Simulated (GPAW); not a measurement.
# AlN: ε₂ on two meshes of k-points

AlN, cubic, space group F4̄3m (No. 216), a = 4.368 Å. Two runs with LDA in GPAW differ in the mesh of k-points alone. The plot shows ε₂, with Lorentzian lines of 0.20 eV full width.

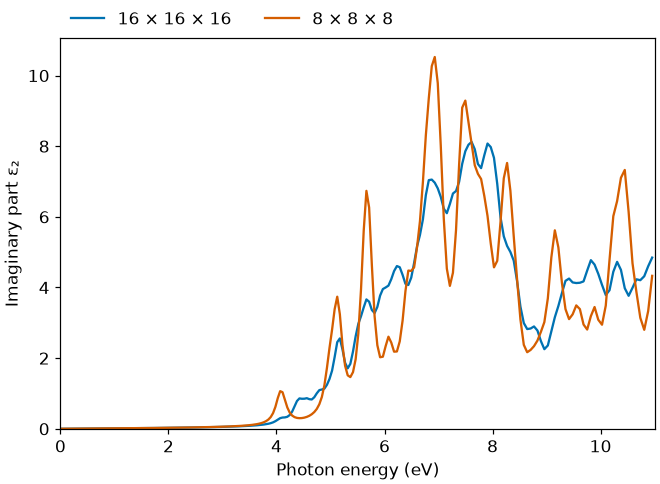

The two curves differ by up to 34 % of the tallest peak. The coarse mesh has peaks at 5.1, 5.7, 9.2 and 10.4 eV where the fine one gives less than two thirds of the height. With few points each transition shows as a line of its own, so such peaks belong largely to the sampling, not to the crystal. The dielectric constant ε∞ is less sensitive: 4.51 on the coarse mesh and 4.49 on the fine one.

This is not the usual form of AlN, which has the space group P6₃mc.

Values given without a source come from calculations.

Measured cost of this study's runs, whether or not they are used above (GPAW, LDA, AlN, 2 atoms, cutoff 450 eV), all on 1 thread of Arm Neoverse V1, shared host:

| run | k-mesh | local-field cutoff | wall time |
| --- | --- | --- | --- |
| SCF | 9×9×9 | – | 3.7 s |
| states at fixed density | 16×16×16 | – | 20 s |
| dielectric function | 16×16×16 | 80 eV | 4.3 s |
| states at fixed density | 8×8×8 | – | 5 s |
| dielectric function | 8×8×8 | 80 eV | 2.4 s |

Each time is that of one step. Some steps read the files of earlier runs, which need not all be listed here.
